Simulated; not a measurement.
# How the atoms sit in Na₃PS₄

Na₃PS₄, tetragonal, space group P4̄2₁c (No. 114), a = 6.763 Å and c = 6.888 Å. The picture shows the structure after relaxing cell and atoms with LDA.

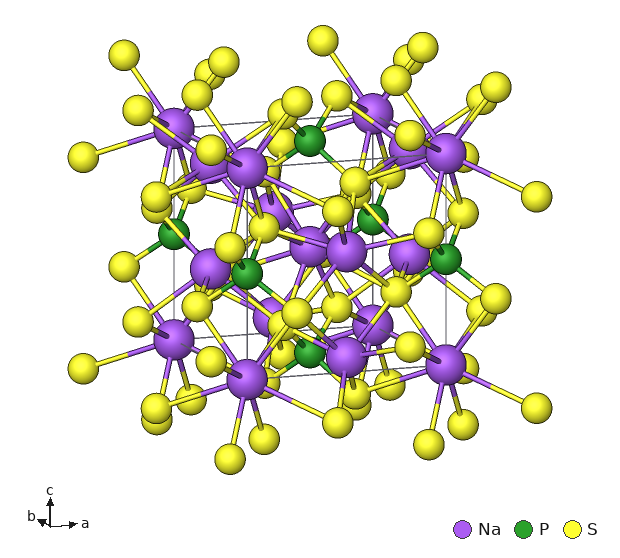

Thin lines mark the conventional cell. Atoms beyond the cell are drawn where they complete the neighbours of those inside.

**By how many S atoms is P surrounded, and in which shape?** Four S, at the corners of a regular tetrahedron, 2.05 Å away.

**And seen from S: to which atoms is it bound?** To five Na and one P.

Measured cost: 5.6 min on 1 thread of Arm Neoverse N1, shared host (cell relaxation, LDA, Na3PS4, 16 atoms, k-mesh 4×4×4, cutoff 420 eV).
